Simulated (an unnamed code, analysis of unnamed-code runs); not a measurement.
# Charge state 0 of V_S (site 2) in Li9S3N (Pm-3m), part 2 of 2

Aim: the structure, spin and electronic states of V_S (site 2) in Li9S3N (Pm-3m) with charge 0. The model is a cell of 52 host atoms with 1 S taken out.

unnamed code; plane-wave PAW DFT, PBEsol; relaxation and single points of a defect supercell.

So far: The structure; Geometry, PBEsol.

### Step 3. Single point

Level of this step: plane-wave PAW DFT, PBEsol; single point of a neutral defect supercell on the structure relaxed with PBEsol (unnamed code).

This run also reports how far each state near the gap is spread.

q0.point/input.yaml reads:

```yaml
crystal:
  checkpoint: "../q0.relax_smeared.run"
  host: checkpoint
basis:
  ecutwfc: 420
  xc_grid: 2
hamiltonian:
  xc: pbesol
kpoints:
  mp_grid: { grid: [1, 1, 1] }
scf:
  occupations: { method: fermi_dirac, width: 0.01 }
  max_iter: 80
output:
  forces: true
  eigenvalues: true
  charged_corrections:
    epsilon: 4.54
    static_epsilon: 11.18
    defect_position: [0.25, 0.25, 0.5]
  eigenstates: { localisation: true }
  populations: true
  band_densities: [{ bands: [v1, v1] }, { bands: [c1, c1] }]
  write_density: true
  write_potential: true
  volumetric_format: npy
  elf: true
checkpoint:
  read: "../q0.relax_smeared.run"
  write: "../q0.point.run"
  compress: false
  write_wavefunctions: false
  write_every: 100000
```

Run with:

```bash
dft run input.yaml --threads 4 --pin off --max-ram 7536MiB --backend cpu --events-out ev --progress --plain --runs-dir out
```

Numbers of over 12 decimals in the logs are rounded to 6 here.

The program printed:

```text
[...]
crystal.checkpoint: the structure is that of <dir>, a `relax` run, at its step 4: its result, under pbesol at a charge of 0 e; 51 atoms read, 0 with a starting moment; crystal.structure_sha256 for this input is
[...]
Crystal: 51 atoms, lattice volume = 649.201 Å³
Basis set: ecut = 420 eV, 12695 PW (Γ), exchange–correlation on 128×128×128 points (8 copies of the dense FFT grid, shifted against one another)
Bands: 148, of which v1, the nominal top of the filled ones, is band 97 counted from 1 (96 counted from 0)
Symmetry: 1 space group operations
[...]
k-points: 1
[...]
Stability of the state it starts from, as read at its close in the unpolarized treatment: not read negative (Ritz values of 1 − χ₀K, real part plus size of imaginary part, from 1.0 to 1.7, by its mixing steps under no symmetry)
[...]
SCF iter   1: F=—  HF=-18606.204125 eV  |F-HF|=—  |Δ(HF+E_count)|=         —  Δρ=1.01e-7  dr2=1.04e-10  ethr=1.00e-12  ⟨swp⟩=4.0  Hψ=349  notcnv=0
[...]
SCF iter   2: F=-18606.204125 eV  HF=-18606.204125 eV  |F-HF|=7.28e-12  |Δ(HF+E_count)|=    0.00e0  Δρ=5.25e-8  dr2=2.47e-11  ethr=1.00e-12  ⟨swp⟩=5.0  Hψ=452  notcnv=0
SCF 1 converged in 2 iterations: F = -18606.204125 eV  dr2 = 2.47e-11
[...]
SCF converged after 2 iterations
Free energy (F): -18606.204125 eV
[...]
Internal energy: -18606.204125 eV  (E = F + TS)
E sigma→0 (E₀):  -18606.204125 eV
Fermi energy:    5.096451 eV
[...]
--- Forces (eV/Å), atoms counted from 1 ---
  atom   1  Li     0.00029659    -0.00047301    -0.00029679
  atom   2  Li     0.00053278     0.00031258     0.00010313
  [... 2 atoms left out ...]
  atom   5  Li    -0.00026759     0.00007034     0.00045257
  [... 3 atoms left out ...]
  atom   9  Li     0.00030774     0.00023999    -0.00030307
  [... 5 atoms left out ...]
  atom  15  Li    -0.00045865     0.00017464     0.00044338
  [... 2 atoms left out ...]
  atom  18  Li     0.00014639    -0.00018446     0.00009190
  [... 5 atoms left out ...]
  atom  24  Li     0.00032009     0.00022582    -0.00008319
  atom  25  Li    -0.00009115    -0.00000675    -0.00069291
  [... 2 atoms left out ...]
  atom  28  Li     0.00007712     0.00007851     0.00056806
  atom  29  Li    -0.00027480     0.00024647    -0.00008438
  [... 3 atoms left out ...]
  atom  33  Li    -0.00023765    -0.00043842    -0.00023420
  [... 18 atoms left out ...]
  max |Σ_I F_I| component: 4.88e-7 eV/Å
--- Band table (eV) ---
[...]
--- Löwdin populations: 51 sites ---
  site symbol       q [e]
     0     Li      2.4190
     1     Li      2.3664
  [... 2 atoms left out ...]
     4     Li      2.4187
  [... 3 atoms left out ...]
     8     Li      2.4188
  [... 5 atoms left out ...]
    14     Li      2.4188
  [... 2 atoms left out ...]
    17     Li      2.4186
  [... 5 atoms left out ...]
    23     Li      2.4187
    24     Li      2.3888
  [... 2 atoms left out ...]
    27     Li      2.3888
    28     Li      2.4187
  [... 3 atoms left out ...]
    32     Li      2.4188
  [... 18 atoms left out ...]
  spilling = 0.019305 (of n_electrons = 194.000000)
--- Band densities, each state counted as filled ---
  window                                       electrons  max residual (eV)  cut levels
  bands: [v1, v1]                               2.000000            5.2e-10           0
  bands: [c1, c1]                               2.000000             9.7e-7           0
```

It took 1.6 s on 4 threads of Intel Xeon Platinum 8488C (Sapphire Rapids), shared host; peak memory 0.73 GiB.

From eigenstates.tsv, first k-point; energies on the run's zero. The participation number counts the atoms that a state is spread over, of 51; bands count from 0.

| spin | band | energy (eV) | occupation | participation | largest share on | share |
| --- | --- | --- | --- | --- | --- | --- |
| both | 91 | 3.091 | 2.00 | 11.8 | N48 | 0.14 |
| both | 92 | 3.097 | 2.00 | 12.0 | N48 | 0.14 |
| both | 93 | 3.281 | 2.00 | 12.4 | N48 | 0.14 |
| both | 94 | 3.329 | 2.00 | 9.8 | N48 | 0.21 |
| both | 95 | 3.329 | 2.00 | 9.8 | N49 | 0.21 |
| both | 96 | 4.320 | 2.00 | 17.3 | Li1 | 0.08 |
| both | 97 | 5.873 | 0.00 | 42.9 | Li4 | 0.03 |
| both | 98 | 6.013 | 0.00 | 45.6 | Li1 | 0.03 |
| both | 99 | 6.466 | 0.00 | 35.9 | Li26 | 0.07 |
| both | 100 | 7.270 | 0.00 | 14.6 | Li28 | 0.14 |
| both | 101 | 7.433 | 0.00 | 18.1 | Li9 | 0.09 |

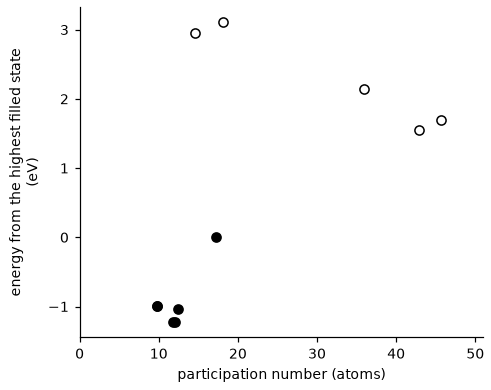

States next to the filling edge at the first k-point: energy against spread. Filled marks are occupied, open marks empty.

Under PBEsol at the zone centre alone, the highest filled state is spread over 17 of 51 atoms, and the lowest empty one, 1.55 eV above it, is spread over 43 of 51 atoms.

Löwdin populations of the atoms near the centre, and their excess over far atoms of the same element, which can also hold differences between inequivalent host sites (the log counts sites from 0):

```csv
atom,distance from the centre (Å),electrons,excess
Li1,2.49,2.419,0.052
Li18,2.49,2.419,0.052
Li24,2.49,2.419,0.052
Li5,2.49,2.419,0.052
Li9,2.49,2.419,0.052
Li33,2.49,2.419,0.052
Li15,2.49,2.419,0.052
Li29,2.49,2.419,0.052
```

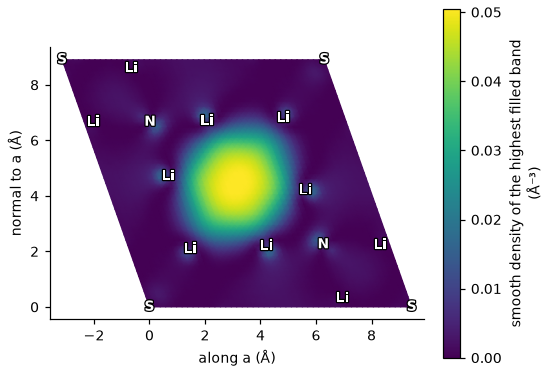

Smooth density of the highest filled band in the ab plane at fractional z = 0.500, through the centre, with atoms of Li and S and N within 0.45 Å of it.

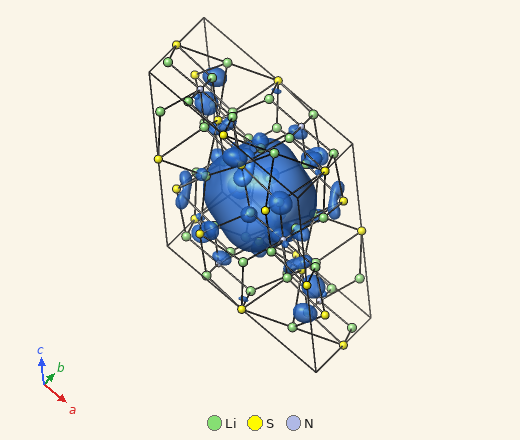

Surface of smooth density of the highest filled band = 0.0045 Å⁻³, which holds about 70 % of the integral of its size.

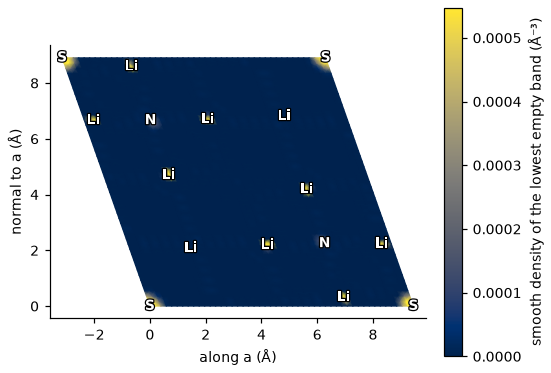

Smooth density of the lowest empty band in the ab plane at fractional z = 0.500, through the centre, with atoms of Li and S and N within 0.45 Å of it.

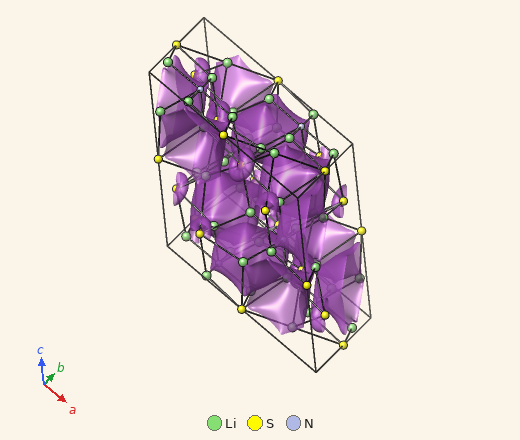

Surface of smooth density of the lowest empty band = 0.0057 Å⁻³, which holds about 70 % of the integral of its size.

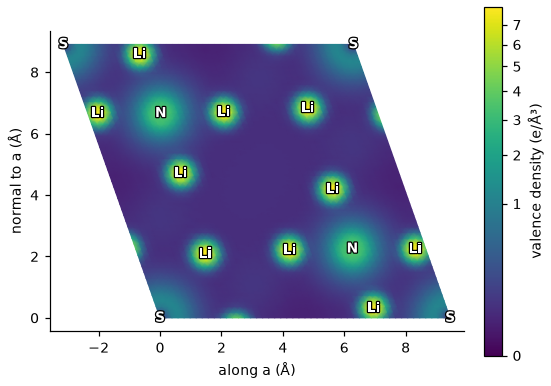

Valence density in the ab plane at fractional z = 0.500, through the centre, with atoms of Li and S and N within 0.45 Å of it. It is the smooth field of the valence electrons, not physical close to the nuclei. The colour scale is stretched toward low values.

From the caveats of place-levels on the PBEsol run of this state at the zone centre alone, each cut to its opening words:

- charge 0: its only k-point is the zone centre, where a defect's energies can be off by tenths of an eV or more

### Step 4. Outcome

```
charge                                                                 : 0
total moment                                                           : none, the run has no spin polarisation
energy gained in the first finished relaxation of this state as set up : 0.17 eV, from the randomly displaced start
largest displacement from the ideal sites                              : 0.17 Å
atoms nearest to the centre                                            : Li 2.49, Li 2.49, Li 2.49, Li 2.49, Li 2.49, Li 2.49, Li 2.49, Li 2.49 Å
highest filled state at the first k-point                              : spread over 17 of 51 atoms
lowest empty state at the first k-point                                : 1.55 eV above it, spread over 43 of 51 atoms
```

What this shows: At charge 0 the cell relaxes by 0.17 eV from its start (a figure that depends in part on that start) in its first finished relaxation; after the last one (PBEsol) atoms stand up to 0.17 Å from the ideal sites; at the first k-point the highest filled state is spread over 17 of 51 atoms and the lowest empty one lies 1.55 eV above it. place-levels (PBEsol) holds charge 0 at 0 μB, and puts (+1/0) at 0.94 eV above the valence top, with a gap of 2.37 eV. The energy fell by 0.170 eV from the randomly displaced start; against the sites as typed, Li25 ends farthest off, by 0.17 Å, once the mean shift is taken out. What this leaves open: sampling at the zone centre alone can move energies of charged and open-shell states by tenths of an eV or more in cells of this size; PBEsol makes the gap too small and tends to spread out bound carriers.

[Logs are printed without paths, hosts, clocks, repeated set-up lines and the standing remarks that a program may print on its own settings, such as how far it seeks lower states.]

[Hosts, paths, dates, database ids (printed as entryN), source tags and the programs' standing remarks are cut or masked in the printed files.]

[A defect's name tells the site on which it was built; relaxed atoms can leave that site.]

[For some hosts the program warned that the k-mesh of the response run may be too coarse for force constants and the static dielectric constant; such warnings are not shown here.]
